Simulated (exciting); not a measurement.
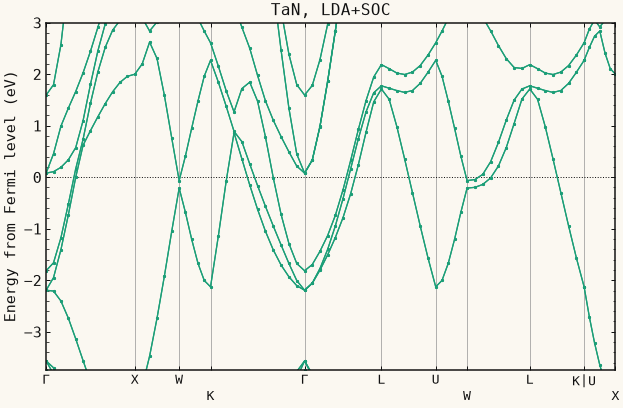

Band structure. Energies are counted from the Fermi level.

Q: Which Bravais lattice do the labels of the path belong to?

A: A face-centred cubic lattice: the path Γ–X–W–K–Γ–L–U–W–L–K|U–X runs through the special points of its Brillouin zone.

Input of the run:

```xml
<input>
  <title>TaN</title>
  <structure speciespath="./" tshift="false">
    <crystal scale="1">
      <basevect>0.000000000000 4.178794843086 4.178794843086</basevect>
      <basevect>4.178794843086 0.000000000000 4.178794843086</basevect>
      <basevect>4.178794843086 4.178794843086 0.000000000000</basevect>
    </crystal>
    <species speciesfile="Ta.xml" rmt="2.3">
      <atom coord="0.500000000000 0.500000000000 0.500000000000"/>
    </species>
    <species speciesfile="N.xml" rmt="1.45">
      <atom coord="0.000000000000 0.000000000000 0.000000000000"/>
    </species>
  </structure>
  <groundstate do="fromscratch" ngridk="7 7 7" rgkmax="7.5" gmaxvr="14" lmaxapw="10" lmaxmat="10" lmaxvr="8" xctype="LDA_PW" stype="Fermi Dirac" swidth="0.00183747" nempty="24" ValenceRelativity="iora*" epsengy="1e-05" epspot="1e-05" maxscl="60" outputlevel="normal">
    <spin spinorb="true"/>
  </groundstate>
  <properties>
    <bandstructure>
      <plot1d>
        <path steps="80">
          <point coord="0 0 0" label="G"/>
          <point coord="0.5 0 0.5" label="X"/>
          <point coord="0.5 0.25 0.75" label="W"/>
          <point coord="0.375 0.375 0.75" label="K"/>
          <point coord="0 0 0" label="G"/>
          <point coord="0.5 0.5 0.5" label="L"/>
          <point coord="0.625 0.25 0.625" label="U"/>
          <point coord="0.5 0.25 0.75" label="W"/>
          <point coord="0.5 0.5 0.5" label="L"/>
          <point coord="0.375 0.375 0.75" label="K" breakafter="true"/>
          <point coord="0.625 0.25 0.625" label="U"/>
          <point coord="0.5 0 0.5" label="X"/>
        </path>
      </plot1d>
    </bandstructure>
    <dos nwdos="300" winddos="-0.6 0.5" inttype="tetra" ngrdos="100" nsmdos="0"/>
    <chargedensityplot>
      <plot3d>
        <box grid="16 16 16">
          <origin coord="0 0 0"/>
          <point coord="1 0 0"/>
          <point coord="0 1 0"/>
          <point coord="0 0 1"/>
        </box>
      </plot3d>
    </chargedensityplot>
    <elfplot>
      <plot3d>
        <box grid="16 16 16">
          <origin coord="0 0 0"/>
          <point coord="1 0 0"/>
          <point coord="0 1 0"/>
          <point coord="0 0 1"/>
        </box>
      </plot3d>
    </elfplot>
    <exccplot>
      <plot3d>
        <box grid="16 16 16">
          <origin coord="0 0 0"/>
          <point coord="1 0 0"/>
          <point coord="0 1 0"/>
          <point coord="0 0 1"/>
        </box>
      </plot3d>
    </exccplot>
  </properties>
</input>
```

System: rocksalt TaN, space group Fm-3m (No. 225), 2 atoms in the primitive cell.

Method: LDA, all-electron LAPW+lo, shipped species files, valence relativity iora*, spin-orbit coupling, no magnetisation, 7×7×7 k mesh, Fermi-Dirac smearing of 0.05 eV (exciting).

Q: Does this material conduct, going by its bands?

A: A metal: 6 spinor bands cross the Fermi level along this path (the two partners of a degenerate pair count as two).

Q: On which lines of the path do bands cross the Fermi level?

A: Bands cross the Fermi level on Γ–X, X–W, W–K, K–Γ, Γ–L, L–U, U–W, W–L and L–K, and not on U–X.

The k mesh is thin for a metal, so its Fermi level is uncertain by some hundredths of an eV. The usual form of TaN is the ε phase (P-62m). Bands are joined in order of energy, so crossings between the computed points show as kinks or gaps.

Time and hardware: the LDA band structure with spin-orbit coupling behind this (2 atoms in its input) needed 3.6 min of wall time on one thread of Arm Neoverse V1. Launch command: `OMP_NUM_THREADS=1 exciting_smp`. The host was shared with other jobs, which can slow a run.
